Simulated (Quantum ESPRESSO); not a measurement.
## MnH2O2 (Pyrochroite): magnetism against volume

Wanted: the trend of the moments of MnH2O2 (Pyrochroite) with volume.

Main program and level: Quantum ESPRESSO 7.5; PBE with U = 4 eV on Mn d (ortho-atomic projectors); plane waves with GBRV 1.5 PBE potentials, no spin-orbit coupling.

**1. The structure**

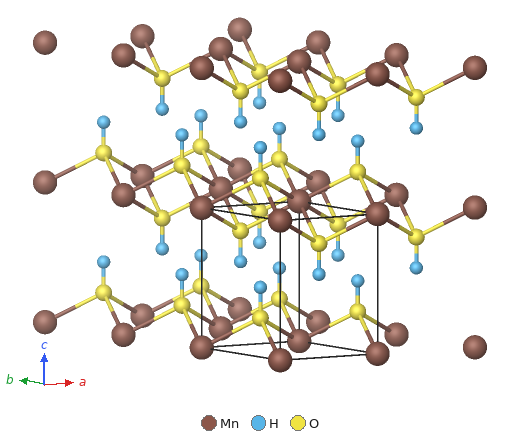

The starting structure, seen from a free direction (manganese brown, hydrogen blue, oxygen yellow). 2×3×2 cells are drawn. Bonds to atoms that aren't drawn are left out. Some periodic images of atoms are drawn too.

The cell comes from the Crystallography Open Database.

**2. Volume 0.92, ferro +**

All lengths scale alike; the factor is that of the volume. Atoms keep their fractional places. Seeded atoms are those given a starting moment.

Input file pw.in:

```
&CONTROL
  calculation = 'scf'
  prefix = 'pwscf'
  outdir = './tmp'
  pseudo_dir = './pseudo'
  disk_io = 'nowf'
  tprnfor = .true.
  tstress = .true.
/
&SYSTEM
  ibrav = 0
  celldm(1) = 8
  nat = 5
  ntyp = 3
  ecutwfc = 40
  ecutrho = 280
  nbnd = 25
  occupations = 'smearing'
  smearing = 'fd'
  degauss = 0.00367493
  nspin = 2
  starting_magnetization(1) = 0.3
  starting_magnetization(2) = 0
  starting_magnetization(3) = 0
/
&ELECTRONS
  conv_thr = 1d-08
  electron_maxstep = 150
  mixing_beta = 0.3
/
ATOMIC_SPECIES
Mn     54.9380 mn_pbe_v1.5.uspp.F.UPF
H       1.0080 h_pbe_v1.4.uspp.F.UPF
O      15.9990 o_pbe_v1.2.uspp.F.UPF
CELL_PARAMETERS alat
   0.7466576460786    0.0000000000000    0.0000000000000
  -0.3733288230405    0.6466244894335    0.0000000000000
   0.0000000000000    0.0000000000000    1.0292388475178
ATOMIC_POSITIONS crystal
Mn      0.0000000000    0.0000000000    0.0000000000
H       0.3333333333    0.6666666667    0.4460000000
H       0.6666666667    0.3333333333    0.5540000000
O       0.3333333333    0.6666666667    0.2260000000
O       0.6666666667    0.3333333333    0.7740000000
K_POINTS automatic
8 8 8 0 0 0
HUBBARD {ortho-atomic}
U Mn-3d 4.0000
```

Command:

```
$ OMP_NUM_THREADS=1 mpirun -n 2 pw.x -nk 2 -in pw.in > pw.out
```

Output:

```text
Program PWSCF v.7.5 starts

     Message from routine setup:
     using ibrav=0 with symmetry is DISCOURAGED, use correct ibrav instead

     K-points division:     npool     =       2
     Subspace diagonalization in iterative solution of the eigenvalue problem:

     bravais-lattice index     =            0
     lattice parameter (alat)  =       8.0000  a.u.
     unit-cell volume          =     254.4250 (a.u.)^3
     number of atoms/cell      =            5
     number of atomic types    =            3
     number of electrons       =        29.00
     number of Kohn-Sham states=           25
     kinetic-energy cutoff     =      40.0000  Ry
     charge density cutoff     =     280.0000  Ry
     scf convergence threshold =      1.0E-08
     mixing beta               =       0.3000
     number of iterations used =            8  plain     mixing
     Exchange-correlation= SLA  PW   PBE  PBE
                           (   1   4   3   4   0   0   0)
     Hubbard projectors: ortho-atomic
     Hubbard parameters of DFT+U (Dudarev formulation) in eV:
     U(Mn-3d) =  4.0000

     Internal variables: lda_plus_u =T, lda_plus_u_kind = 0

     Internal variables: orbital_resolved =F, hub_pot_fix =F, apply_U = F

     celldm(1)=   8.000000  celldm(2)=   0.000000  celldm(3)=   0.000000
     celldm(4)=   0.000000  celldm(5)=   0.000000  celldm(6)=   0.000000

     crystal axes: (cart. coord. in units of alat)
               a(1) = (   0.746658   0.000000   0.000000 )
               a(2) = (  -0.373329   0.646624   0.000000 )
               a(3) = (   0.000000   0.000000   1.029239 )

     reciprocal axes: (cart. coord. in units 2 pi/alat)
               b(1) = (  1.339302  0.773246 -0.000000 )
               b(2) = (  0.000000  1.546493  0.000000 )
               b(3) = (  0.000000 -0.000000  0.971592 )

     PseudoPot. # 1 for Mn read from file:
     mn_pbe_v1.5.uspp.F.UPF
     Pseudo is Ultrasoft + core correction, Zval = 15.0

     PseudoPot. # 2 for H  read from file:
     h_pbe_v1.4.uspp.F.UPF
     Pseudo is Ultrasoft, Zval =  1.0

     PseudoPot. # 3 for O  read from file:
     o_pbe_v1.2.uspp.F.UPF
     Pseudo is Ultrasoft + core correction, Zval =  6.0

     atomic species   valence    mass     pseudopotential
     Mn               15.00    54.93800     Mn( 1.00)
     H                 1.00     1.00800     H ( 1.00)
     O                 6.00    15.99900     O ( 1.00)

     Starting magnetic structure
     atomic species   magnetization
     Mn              0.300
     H               0.000
     O               0.000

     12 Sym. Ops., with inversion, found

   Cartesian axes

     site n.     atom                  positions (alat units)
         1        Mn     tau(   1) = (   0.0000000   0.0000000   0.0000000  )
         2        H      tau(   2) = (  -0.0000000   0.4310830   0.4590405  )
         3        H      tau(   3) = (   0.3733288   0.2155415   0.5701983  )
         4        O      tau(   4) = (  -0.0000000   0.4310830   0.2326080  )
         5        O      tau(   5) = (   0.3733288   0.2155415   0.7966309  )

     number of k points=    65  Fermi-Dirac smearing, width (Ry)=  0.0037
                       cart. coord. in units 2pi/alat
        k(    1) = (   0.0000000   0.0000000   0.0000000), wk =   0.0019531
        k(    2) = (   0.0000000   0.0000000   0.1214490), wk =   0.0039062
        k(    3) = (   0.0000000   0.0000000   0.2428979), wk =   0.0039062
        k(    4) = (   0.0000000   0.0000000   0.3643469), wk =   0.0039062
        k(    5) = (   0.0000000   0.0000000  -0.4857959), wk =   0.0019531
        [... 60 further k-points ...]

     Dense  grid:    20083 G-vectors     FFT dimensions: (  32,  32,  45)

     Smooth grid:     8673 G-vectors     FFT dimensions: (  25,  25,  36)

     Check: negative core charge=   -0.000038
     Generating pointlists ...
     new r_m :   0.2021 (alat units)  1.6165 (a.u.) for type    1
     new r_m :   0.0934 (alat units)  0.7472 (a.u.) for type    2
     new r_m :   0.0934 (alat units)  0.7472 (a.u.) for type    3

     Initial potential from superposition of free atoms

     starting charge      28.4999, renormalised to      29.0000

     STARTING HUBBARD OCCUPATIONS:

     =================== HUBBARD OCCUPATIONS ===================
     ------------------------ ATOM    1 ------------------------
     Tr[ns(  1)] (up, down, total) =   5.00000  0.00000  5.00000
     Atomic magnetic moment for atom   1 =   5.00000
     [... lines left out ...]
     Number of occupied Hubbard levels =    5.0000

     Atomic wfc used for Hubbard projectors are orthogonalized

     Starting wfcs are   23 randomized atomic wfcs +    2 random wfcs

     Self-consistent Calculation

     iteration #  1     ecut=    40.00 Ry     beta= 0.30
     Davidson diagonalization with overlap
     ethr =  1.00E-02,  avg # of iterations =  4.8

     =================== HUBBARD OCCUPATIONS ===================
     ------------------------ ATOM    1 ------------------------
     Tr[ns(  1)] (up, down, total) =   4.93753  0.17303  5.11056
     Atomic magnetic moment for atom   1 =   4.76450
     [... lines left out ...]
     Number of occupied Hubbard levels =    5.1106

     total energy              =    -278.06181290 Ry
     estimated scf accuracy    <       0.66083599 Ry

     total magnetization       =     5.00 Bohr mag/cell
     absolute magnetization    =     5.00 Bohr mag/cell

     iteration #  2     ecut=    40.00 Ry     beta= 0.30
     Davidson diagonalization with overlap
     ethr =  2.28E-03,  avg # of iterations =  1.7

     total energy              =    -278.15154266 Ry
     estimated scf accuracy    <       0.04989979 Ry

     total magnetization       =     5.00 Bohr mag/cell
     absolute magnetization    =     5.00 Bohr mag/cell

     [... further iterations left out ...]

     iteration #  9     ecut=    40.00 Ry     beta= 0.30
     Davidson diagonalization with overlap
     ethr =  5.71E-10,  avg # of iterations =  2.0

     negative rho (up, down):  0.000E+00 7.369E-04

     total energy              =    -278.16028427 Ry
     estimated scf accuracy    <       0.00000002 Ry

     total magnetization       =     5.00 Bohr mag/cell
     absolute magnetization    =     5.00 Bohr mag/cell

     iteration # 10     ecut=    40.00 Ry     beta= 0.30
     Davidson diagonalization with overlap
     ethr =  5.79E-11,  avg # of iterations =  2.0

     negative rho (up, down):  0.000E+00 7.365E-04

     Magnetic moment per site  (integrated on atomic sphere of radius R)
     atom   1 (R=0.202)  charge= 12.3368  magn=  4.1321
     atom   2 (R=0.093)  charge=  0.4018  magn=  0.0048
     atom   3 (R=0.093)  charge=  0.4018  magn=  0.0048
     atom   4 (R=0.093)  charge=  1.9172  magn=  0.0409
     atom   5 (R=0.093)  charge=  1.9172  magn=  0.0409

     End of self-consistent calculation

     =================== HUBBARD OCCUPATIONS ===================
     ------------------------ ATOM    1 ------------------------
     Tr[ns(  1)] (up, down, total) =   4.96709  0.27778  5.24487
     Atomic magnetic moment for atom   1 =   4.68931
     [... lines left out ...]
     Number of occupied Hubbard levels =    5.2449

     Number of k-points >= 100: set verbosity='high' to print the bands.

     the Fermi energy is    10.1684 ev

!    total energy              =    -278.16028443 Ry
     estimated scf accuracy    <          3.2E-09 Ry
     smearing contrib. (-TS)   =      -0.00000000 Ry
     internal energy E=F+TS    =    -278.16028443 Ry

     The total energy is F=E-TS. E is the sum of the following terms:
     one-electron contribution =    -164.36012616 Ry
     hartree contribution      =      96.17726172 Ry
     xc contribution           =     -43.22975825 Ry
     ewald contribution        =    -166.78976857 Ry
     Hubbard energy            =       0.04210684 Ry

     total magnetization       =     5.00 Bohr mag/cell
     absolute magnetization    =     5.00 Bohr mag/cell

     convergence has been achieved in  10 iterations

     negative rho (up, down):  0.000E+00 7.365E-04

     Forces acting on atoms (cartesian axes, Ry/au):

     atom    1 type  1   force =     0.00000000    0.00000000    0.00000000
     atom    2 type  2   force =     0.00000000   -0.00000000    0.04896000
     atom    3 type  2   force =    -0.00000000   -0.00000000   -0.04896000
     atom    4 type  3   force =     0.00000000    0.00000000    0.02786912
     atom    5 type  3   force =     0.00000000   -0.00000000   -0.02786912

     Total force =     0.079671     Total SCF correction =     0.000090

     Computing stress (Cartesian axis) and pressure

     negative rho (up, down):  0.000E+00 7.365E-04
          total   stress  (Ry/bohr**3)                   (kbar)     P=      325.35
   0.00215665   0.00000000   0.00000000          317.25        0.00        0.00
   0.00000000   0.00215665   0.00000000            0.00      317.25        0.00
   0.00000000   0.00000000   0.00232167            0.00        0.00      341.53

=------------------------------------------------------------------------------=
   JOB DONE.
=------------------------------------------------------------------------------=
```

Wall time 24 s (2 MPI ranks of Intel Xeon 6975P-C (Granite Rapids), shared host); peak memory 0.28 GiB.

Spin moment in the atom's sphere by atom:

| atom | spin moment in the atom's sphere (μB) |
| --- | --- |
| Mn1 | 4.13 |
| H2 | 0.00 |
| H3 | 0.00 |
| O4 | 0.04 |
| O5 | 0.04 |

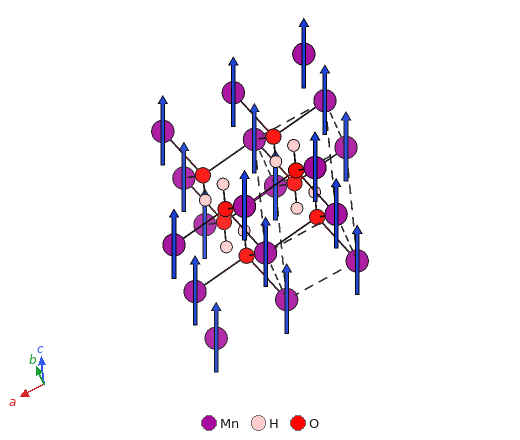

Spin moment in the atom's sphere as arrows, the longest 4.13 μB. Up and down stand for the sign. Arrows give size and sign along the axis of quantisation, drawn up and down the page. Bonds to atoms that aren't drawn are left out. 2×2×1 cells are drawn. Some periodic images of atoms are drawn too.

Read from the output:

- smearing term TS: 5.04e-9 eV
- pressure: 32.53 GPa
- magnetization: 5 μB
- absolute magnetization: 5 μB
- final state: ferromagnetic

**3. Volume 0.92, antiferro q=(0,1/2,1/2) +-**

The wavevector q is in fractions of the reciprocal vectors of the crystal's primitive cell, as the cells of these inputs are built from it; moments change sign between cells as cos(2π q·R).

Input file pw.in:

```
&CONTROL
  calculation = 'scf'
  prefix = 'pwscf'
  outdir = './tmp'
  pseudo_dir = './pseudo'
  disk_io = 'nowf'
  tprnfor = .true.
  tstress = .true.
/
&SYSTEM
  ibrav = 0
  celldm(1) = 8
  nat = 10
  ntyp = 4
  ecutwfc = 40
  ecutrho = 280
  nbnd = 41
  occupations = 'smearing'
  smearing = 'fd'
  degauss = 0.00367493
  nspin = 2
  starting_magnetization(1) = 0.3
  starting_magnetization(2) = -0.3
  starting_magnetization(3) = 0
  starting_magnetization(4) = 0
/
&ELECTRONS
  conv_thr = 2d-08
  electron_maxstep = 150
  mixing_beta = 0.3
/
ATOMIC_SPECIES
Mn1    54.9380 mn_pbe_v1.5.uspp.F.UPF
Mn2    54.9380 mn_pbe_v1.5.uspp.F.UPF
H       1.0080 h_pbe_v1.4.uspp.F.UPF
O      15.9990 o_pbe_v1.2.uspp.F.UPF
CELL_PARAMETERS alat
   0.7466576460786    0.0000000000000    0.0000000000000
  -0.7466576460786    1.2932489788694    0.0000000000000
  -0.3733288230405    0.6466244894335    1.0292388475178
ATOMIC_POSITIONS crystal
Mn1     0.0000000000    0.0000000000    0.0000000000
Mn2     0.0000000000    0.5000000000    0.0000000000
H       0.3333333333    0.1103333333    0.4460000000
H       0.3333333333    0.6103333333    0.4460000000
H       0.6666666667    0.8896666666    0.5540000000
H       0.6666666667    0.3896666666    0.5540000000
O       0.3333333333    0.2203333334    0.2260000000
O       0.3333333333    0.7203333333    0.2260000000
O       0.6666666667    0.7796666666    0.7740000000
O       0.6666666667    0.2796666666    0.7740000000
K_POINTS automatic
8 4 8 0 0 0
HUBBARD {ortho-atomic}
U Mn1-3d 4.0000
U Mn2-3d 4.0000
```

Output:

```text
     [... lines left out ...]
Program PWSCF v.7.5 starts
     [... lines left out ...]
     number of atoms/cell      =           10
     [... lines left out ...]
     number of electrons       =        58.00
     number of Kohn-Sham states=           41
     kinetic-energy cutoff     =      40.0000  Ry
     charge density cutoff     =     280.0000  Ry
     scf convergence threshold =      2.0E-08
     [... lines left out ...]
      4 Sym. Ops., with inversion, found
     [... lines left out ...]
     number of k points=    78  Fermi-Dirac smearing, width (Ry)=  0.0037
     [... lines left out ...]
     iteration # 11     ecut=    40.00 Ry     beta= 0.30
     [... lines left out ...]
     Magnetic moment per site  (integrated on atomic sphere of radius R)
     atom   1 (R=0.202)  charge= 12.3356  magn=  4.1209
     atom   2 (R=0.202)  charge= 12.3356  magn= -4.1209
     atom   3 (R=0.093)  charge=  0.4002  magn= -0.0016
     atom   4 (R=0.093)  charge=  0.4002  magn=  0.0016
     atom   5 (R=0.093)  charge=  0.4002  magn= -0.0016
     atom   6 (R=0.093)  charge=  0.4002  magn=  0.0016
     atom   7 (R=0.093)  charge=  1.9150  magn= -0.0141
     atom   8 (R=0.093)  charge=  1.9150  magn=  0.0141
     atom   9 (R=0.093)  charge=  1.9150  magn= -0.0141
     atom  10 (R=0.093)  charge=  1.9150  magn=  0.0141
     [... lines left out ...]
     Tr[ns(  1)] (up, down, total) =   4.96353  0.28371  5.24725
     [... lines left out ...]
     Tr[ns(  2)] (up, down, total) =   0.28371  4.96353  5.24725
     [... lines left out ...]
     the Fermi energy is    10.1929 ev
!    total energy              =    -556.32314863 Ry
     estimated scf accuracy    <          8.5E-10 Ry
     smearing contrib. (-TS)   =      -0.00000000 Ry
     [... lines left out ...]
     total magnetization       =    -0.00 Bohr mag/cell
     absolute magnetization    =     9.63 Bohr mag/cell
     convergence has been achieved in  11 iterations
     [... lines left out ...]
     Total force =     0.113173     Total SCF correction =     0.000071
     [... lines left out ...]
          total   stress  (Ry/bohr**3)                   (kbar)     P=      321.48
     [... lines left out ...]
```

The job ended after 2.5 min (2 MPI ranks; peak memory 0.55 GiB; 5.1 min of CPU time).

Spin moment in the atom's sphere by atom:

| atom | spin moment in the atom's sphere (μB) |
| --- | --- |
| Mn1 | 4.12 |
| Mn2 | -4.12 |
| H3 | 0.00 |
| H4 | 0.00 |
| H5 | 0.00 |
| H6 | 0.00 |
| O7 | -0.01 |
| O8 | 0.01 |
| O9 | -0.01 |
| O10 | 0.01 |

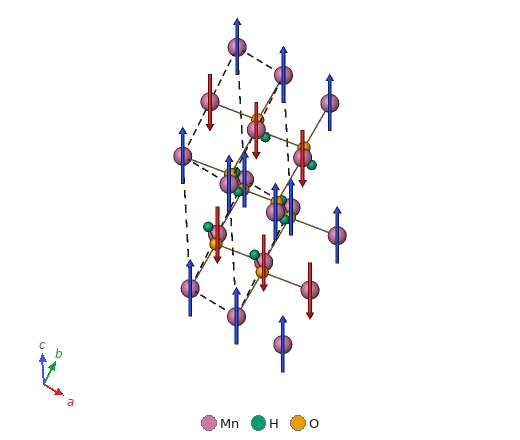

Spin moment in the atom's sphere as arrows, the longest 4.12 μB. Up and down stand for the sign. Arrows give size and sign along the axis of quantisation, drawn up and down the page. The two directions have two colours. Bonds to atoms that aren't drawn are left out. 2×1×1 cells are drawn. Some periodic images of atoms are drawn too.

Read from the output:

```
smearing term TS       : 3.83e-10 eV
pressure               : 32.15 GPa
magnetization          : 0 μB
absolute magnetization : 9.631 μB
final state            : antiferromagnetic
```

**4. Volume 0.92, no spin polarisation**

Input file pw.in:

```
&CONTROL
  calculation = 'scf'
  prefix = 'pwscf'
  outdir = './tmp'
  pseudo_dir = './pseudo'
  disk_io = 'nowf'
  tprnfor = .true.
  tstress = .true.
/
&SYSTEM
  ibrav = 0
  celldm(1) = 8
  nat = 5
  ntyp = 3
  ecutwfc = 40
  ecutrho = 280
  nbnd = 23
  occupations = 'smearing'
  smearing = 'fd'
  degauss = 0.00367493
/
&ELECTRONS
  conv_thr = 1d-08
  electron_maxstep = 150
  mixing_beta = 0.3
/
ATOMIC_SPECIES
Mn     54.9380 mn_pbe_v1.5.uspp.F.UPF
H       1.0080 h_pbe_v1.4.uspp.F.UPF
O      15.9990 o_pbe_v1.2.uspp.F.UPF
CELL_PARAMETERS alat
   0.7466576460786    0.0000000000000    0.0000000000000
  -0.3733288230405    0.6466244894335    0.0000000000000
   0.0000000000000    0.0000000000000    1.0292388475178
ATOMIC_POSITIONS crystal
Mn      0.0000000000    0.0000000000    0.0000000000
H       0.3333333333    0.6666666667    0.4460000000
H       0.6666666667    0.3333333333    0.5540000000
O       0.3333333333    0.6666666667    0.2260000000
O       0.6666666667    0.3333333333    0.7740000000
K_POINTS automatic
8 8 8 0 0 0
HUBBARD {ortho-atomic}
U Mn-3d 4.0000
```

Output:

```text
     [... lines left out ...]
Program PWSCF v.7.5 starts
     [... lines left out ...]
     number of atoms/cell      =            5
     [... lines left out ...]
     number of electrons       =        29.00
     number of Kohn-Sham states=           23
     kinetic-energy cutoff     =      40.0000  Ry
     charge density cutoff     =     280.0000  Ry
     scf convergence threshold =      1.0E-08
     [... lines left out ...]
     12 Sym. Ops., with inversion, found
     [... lines left out ...]
     number of k points=    65  Fermi-Dirac smearing, width (Ry)=  0.0037
     [... lines left out ...]
     iteration # 13     ecut=    40.00 Ry     beta= 0.30
     [... lines left out ...]
     Tr[ns(  1)] =   5.57608
     [... lines left out ...]
     the Fermi energy is     8.6257 ev
!    total energy              =    -277.90113659 Ry
     estimated scf accuracy    <          3.5E-10 Ry
     smearing contrib. (-TS)   =      -0.00615347 Ry
     [... lines left out ...]
     convergence has been achieved in  13 iterations
     [... lines left out ...]
     Total force =     0.088382     Total SCF correction =     0.000051
     [... lines left out ...]
          total   stress  (Ry/bohr**3)                   (kbar)     P=       40.43
     [... lines left out ...]
```

Wall time 15 s (2 MPI ranks); peak memory 0.23 GiB; 29 s of CPU time.

Numbers from this step:

* smearing term TS: 0.08372 eV
* pressure: 4.043 GPa
* final state: non-magnetic (no spin polarisation)

[end of part 1 of 2]

[Logs and program files are shortened in this print: banners, set-up blocks, solver, clock and traceback lines can be left out without a mark of their own.]

[Logs are printed without paths, hosts, clocks, repeated set-up lines and the standing remarks that a program may print on its own settings, such as how far it seeks lower states.]

[Hosts, paths, dates, database ids (printed as entryN), source tags and the programs' standing remarks are cut or masked in the printed files.]

[Where a cell is said to come from a database of computed structures, the database is the Materials Project.]
